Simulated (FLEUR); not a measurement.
# MnSe: one coupling from two orders, and a test

Aim: get Heisenberg couplings of MnSe from the energies of collinear orders, with pencil and paper, and test them on an order left out of the fit.

Method: LDA (VWN) with U = 5.9 eV, J = 0.9 eV on Mn d; all-electron FLAPW, Dirac cores, scalar-relativistic bands, in FLEUR MaX-R8.1.

**Measured values to reproduce.**

For MnSe, NaCl-type cubic (powder), “Structural and Magnetic Phase Transitions in MnTe-MnSe solid solutions” (2014, arxiv:1410.6562) quotes earlier work: ordering temperature (Neel temperature of cubic phase) about 130 K [literature value; sample partly (30%) converted to NiAs phase below about 270 K, stacking …].

The database entry behind the starting cell differs from later determinations by our own check (about 0.4 % short), so it need not match the best structure at ambient conditions.

## (1) The structure

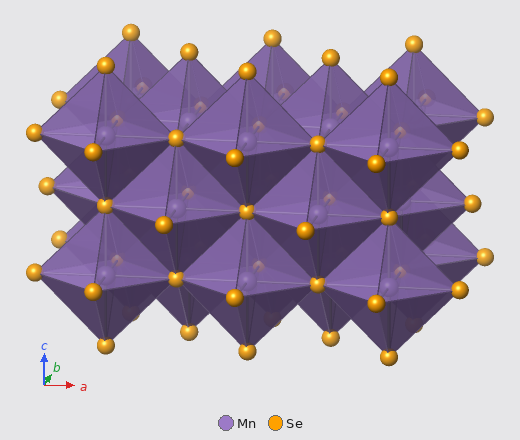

The cell as given, slightly off an axis (manganese light purple, selenium orange). 2×1×1 cells are drawn. This picture shows the conventional cell, with its axes. Some periodic images of atoms are drawn too.

Structure file:

```
Mn Se
1.0
     0.00000    2.72000    2.72000
     2.72000    0.00000    2.72000
     2.72000    2.72000    0.00000
Mn Se
1 1
Direct
  0.00000 0.00000 0.00000
  0.50000 0.50000 0.50000
```

## (2) The parallel order

All energies count from this run. A Hubbard U acts on the open shell, since semilocal functionals spread its electrons too much.

inpgen writes inp.xml from crystal.txt; cutoffs, mixing, functional, smearing and local orbitals are then set in the file. The k list default-1 (kpts.xml, not shown) is a Γ-centred 8×8×8 mesh; where the ranks do not divide the number of points, some are split in two of half the weight.

The input, inp.xml:

```
<?xml version="1.0" encoding="UTF-8" standalone="no"?>
<fleurInput fleurInputVersion="0.39">
   <comment>
      MnSe
   </comment>
   <calculationSetup>
      <cutoffs Kmax="3.6" Gmax="10.8" GmaxXC="10.8" numbands="0"/>
      <scfLoop itmax="130" minDistance="0.0001" maxIterBroyd="15" imix="Anderson" alpha="0.05" precondParam="0.0" spinf="2.0" sdNocoIR="T"/>
      <coreElectrons ctail="T" frcor="F" kcrel="0" coretail_lmax="0"/>
      <xcFunctional name="vwn" relativisticCorrections="F"/>
      <magnetism jspins="2"/>
      <soc l_soc="F" theta="0.0" phi="0.0" spav="F"/>
      <expertModes spex="0" secvar="F"/>
      <geometryOptimization l_f="F" forcealpha="1.0" forcemix="BFGS" epsdisp="0.00001" epsforce="0.00001"/>
      <ldaU l_linMix="F" mixParam="0.05" spinf="1.0"/>
   </calculationSetup>
   <cell>
      <bzIntegration valenceElectrons="31.0" mode="hist" fermiSmearingEnergy="0.00183747">
         <kPointListSelection listName="default-1"/>
         <xi:include xmlns:xi="http://www.w3.org/2001/XInclude" href="kpts.xml"> </xi:include>
      </bzIntegration>
      <xi:include xmlns:xi="http://www.w3.org/2001/XInclude" href="sym.xml"> </xi:include>
      <bulkLattice scale="1.0">
         <bravaisMatrix>
            <row-1>    0.0000000000000000     5.1400550589120000     5.1400550589120000</row-1>
            <row-2>    5.1400550589120000     0.0000000000000000     5.1400550589120000</row-2>
            <row-3>    5.1400550589120000     5.1400550589120000     0.0000000000000000</row-3>
         </bravaisMatrix>
      </bulkLattice>
   </cell>
   <atomSpecies>
      <species name="Manganese 4.500" element="Mn" atomicNumber="25">
         <mtSphere radius="2.51" gridPoints="829" logIncrement="0.015"/>
         <atomicCutoffs lmax="10" lnonsphr="8"/>
         <electronConfig flipSpins="F">
            <coreConfig>(1s1/2) (2s1/2) (2p1/2) (2p3/2)</coreConfig>
            <valenceConfig>(3s1/2) (3p1/2) (3p3/2) (4s1/2) (3d3/2) (3d5/2)</valenceConfig>
            <stateOccupation state="(3d3/2)" spinUp="1.75" spinDown="0.25"/>
            <stateOccupation state="(3d5/2)" spinUp="3.0" spinDown="0.0"/>
         </electronConfig>
         <energyParameters s="4" p="4" d="3" f="4"/>
         <ldaU l="2" U="5.9" J="0.9" l_amf="F"/>
         <lo type="SCLO" l="0" n="3" eDeriv="0"/>
         <lo type="SCLO" l="1" n="3" eDeriv="0"/>
      </species>
      <species name="Selenium (Se)" element="Se" atomicNumber="34">
         <mtSphere radius="2.51" gridPoints="829" logIncrement="0.015"/>
         <atomicCutoffs lmax="10" lnonsphr="8"/>
         <electronConfig flipSpins="F">
            <coreConfig>(1s1/2) (2s1/2) (2p1/2) (2p3/2) (3s1/2) (3p1/2) (3p3/2)</coreConfig>
            <valenceConfig>(4s1/2) (3d3/2) (3d5/2) (4p1/2) (4p3/2)</valenceConfig>
            <stateOccupation state="(4p1/2)" spinUp="0.666667" spinDown="0.666667"/>
            <stateOccupation state="(4p3/2)" spinUp="1.333333" spinDown="1.333333"/>
         </electronConfig>
         <energyParameters s="4" p="4" d="3" f="4"/>
      </species>
   </atomSpecies>
   <atomGroups>
      <atomGroup species="Manganese 4.500">
         <relPos label="                   1">.0000000000 .0000000000 .0000000000</relPos>
         <force calculate="T" relaxXYZ="TTT"/>
      </atomGroup>
      <atomGroup species="Selenium (Se)">
         <relPos label="                   2">1.000/2.000 1.000/2.000 1.000/2.000</relPos>
         <force calculate="T" relaxXYZ="TTT"/>
      </atomGroup>
   </atomGroups>
   <output dos="F" band="F" slice="F">
      <bandDOS minEnergy="-.5*Htr" maxEnergy="0.5*Htr" sigma="0.015" storeEVData="T"/>
      <plotting iplot="0" polar="F">
         <plot TwoD="T" vec1="  1.0  0.0  0.0" vec2="  0.0  1.0  0.0" vec3="  0.0  0.0  1.0" zero="  0.0  0.0  0.0" file="plot"/>
      </plotting>
      <moessbauerParams electricFieldGradient="F" isomerShift="F" coreHyperfine="F" valenceHyperfine="F"/>
   </output>
</fleurInput>
```

The input, crystal.txt:

```
MnSe
&input film=F cartesian=F /
0.00000000000  2.72000000000  2.72000000000
2.72000000000  0.00000000000  2.72000000000
2.72000000000  2.72000000000  0.00000000000
1.8897261246
1.0 1.0 1.0

2
25 0.00000000000  0.00000000000  0.00000000000 : 4.500
34 0.50000000000  0.50000000000  0.50000000000

&kpt div1=8 div2=8 div3=8 gamma=T /
```

On the command line:

```
OMP_NUM_THREADS=1 inpgen -f crystal.txt > inpgen.log  # inp.xml is then edited as shown
OMP_NUM_THREADS=1 mpirun -n 2 fleur_MPI > fleur.log
```

Log:

```text
Welcome to FLEUR        (www.flapw.de)
      MaX-Release 8.1          (www.max-centre.eu)

 ========== k-point set info ==========
 Selected k-point list: default-1
 k-point list type: mesh
 0 x 0 x 0
 Number of k points: 30

 [... set-up left out ...]
 no density matrix found ... skipping LDA+U
 Reset of history
 Iteration:     1   Distance:       4.89530337 me/bohr^3
 Iteration:     2   Distance:       6.86771205 me/bohr^3
 Iteration:     3   Distance:       6.48741758 me/bohr^3
 Iteration:     4   Distance:       2.41022564 me/bohr^3
[...]
[... left out ...]
            <freeEnergy value="-3583.5915888677"/>
            <extrapolationTo0K value="-3583.5915888677"/>
         </totalEnergy>
         [... left out ...]
         <ldaUDensityMatrixConvergence>
            <distance spin="1" distance="0.000000"/>
            <distance spin="2" distance="0.000000"/>
         </ldaUDensityMatrixConvergence>
         <densityConvergence units="me/bohr^3">
            <chargeDensity spin="1" distance="0.0000104388"/>
            <chargeDensity spin="2" distance="0.0000158337"/>
            <overallChargeDensity distance="0.0000200903"/>
            <spinDensity distance="0.0000177688"/>
         </densityConvergence>
      </iteration>
```

The job ended after 12 s (2 MPI ranks of Arm Neoverse V2, shared host; peak memory 0.11 GiB).

Spin moment in the muffin-tin sphere by atom:

```
atom  spin moment in the muffin-tin sphere (μB)
 Mn1                                       4.70
 Se2                                       0.09
```

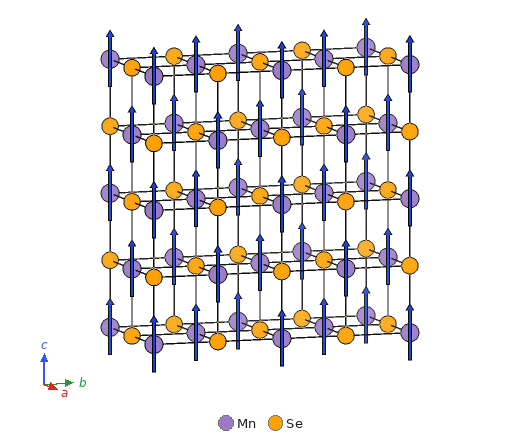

Spin moment in the muffin-tin sphere as arrows, the longest 4.70 μB. Up and down stand for the sign. Arrows give size and sign along the axis of quantisation, drawn up and down the page. 1×2×2 conventional cells are drawn. Some periodic images of atoms are drawn too.

Numbers from this step:

```
free energy                                                       : -97514.4949 eV
program's band gap on this mesh (in a metal only a level spacing) : 1.244 eV
magnetization                                                     : 5 μB
final state                                                       : ferromagnetic
```

After 15 cycles the largest moment stands at 4.70 μB.

## (3) The orders used for the fit

The other orders were run with the same settings, on meshes that hold the same points. Free energies are divided by the number of Mn atoms; q is in fractions of the reciprocal vectors of the first run's cell.

```
              order  atoms   mesh  free energy (eV)    eV per Mn  largest moment (μB)
                F +      2  8×8×8       -97514.4949  -97514.4949                 4.70
AF q=(0,1/2,1/2) +-      4  8×4×8      -195028.9934  -97514.4967                 4.68
```

## (4) Counting neighbours

With E = −Σ J e_i·e_j over ordered pairs of unit vectors, turning a neighbour from parallel to opposed costs 2J a Mn atom. So an order lies 2 Σ n J over the parallel one, n being the opposed neighbours in each shell.

```
shell  distance (Å)  neighbours  opposed in AF q=(0,1/2,1/2) +-  opposed in AF q=(0,0,1/2) +-
   J1          3.85          12                               8                             6
   J2          5.44           6                               0                             6
```

Only J1 is kept.

## (5) Solving

```
2 × 8 × J1 = -1.8 meV    (AF q=(0,1/2,1/2) +-)
J1 = -0.11 meV
```

## (6) The test

The couplings now give the orders that were left out:

```
2 × 6 × (-0.11) = -1.3 meV    (AF q=(0,0,1/2) +-)
```

The runs themselves:

```
            order  atoms   mesh  free energy (eV)    eV per Mn  largest moment (μB)  over the parallel order (meV)  foretold (meV)
AF q=(0,0,1/2) +-      4  8×8×4      -195029.0293  -97514.5146                 4.63                          -19.8            -1.3
```

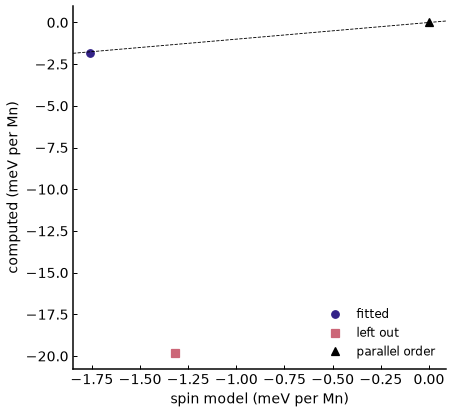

Computed energies of the orders against the model; the dashed line marks agreement.

## (7) One more shell

One try is to add the next shell, though changing moments can also cause the miss. Both differences then fix both couplings, and no order is left for a test.

```
2 × 8 × J1 = -1.8 meV    (AF q=(0,1/2,1/2) +-)
2 × 6 × J1 + 2 × 6 × J2 = -19.8 meV    (AF q=(0,0,1/2) +-)
J1 = -0.11 meV
J2 = -1.54 meV
```

## (8) Mean-field temperature

```
gain of AF q=(0,0,1/2) +- over disorder = (12 − 2 × 6) × (-0.11) + (6 − 2 × 6) × (-1.54) = 9.2 meV
T = 2 × 9.2 / (3 × 0.08617) = 71 K
```

## (9) Results

```
effective coupling of the reversed pairs, counted on J1 (Mn–Mn at 3.85 Å) : -0.11 meV
largest miss on the orders left out                                       : 18 meV
J1 with two shells                                                        : -0.11 meV
J2 with two shells                                                        : -1.54 meV
mean-field ordering temperature                                           : 71 K
```

**Reading.** The model misses the order left out by 18 meV, 93 % of the largest distance from the parallel order, so it fails: these couplings alone don't describe the crystal. With the next shell added the couplings are J1 = -0.11 and J2 = -1.54 meV, untested. The largest moments of the orders differ by 1.5 % of the greatest. One difference fixes one number: it sums all reversed shells and need not be the coupling of the nearest one, even in sign. Mean field overstates the temperature of the model, and classical spins understate it for small quantum spins, by up to the factor (S+1)/S.

Calculation against experiment:

| quantity | measured | LDA (VWN) with U = 5.9 eV, J = 0.9 eV on Mn d |
| --- | --- | --- |
| ordering temperature (mean field) (K) | 130 | 71 (-45.0 %) |

Measured values from arxiv:1410.6562 (2014).

**Verdict.** The ordering temperature is off by -45.0 %: a clear miss. No cell relaxation is part of this session.

[Logs and program files are shortened in this print: banners, set-up blocks, solver, clock and traceback lines can be left out without a mark of their own.]

[Logs are printed without paths, hosts, clocks, repeated set-up lines and the standing remarks that a program may print on its own settings, such as how far it seeks lower states.]

[Hosts, paths, dates, database ids (printed as entryN), source tags and the programs' standing remarks are cut or masked in the printed files.]

[Where a cell is said to come from a database of computed structures, the database is the Materials Project.]
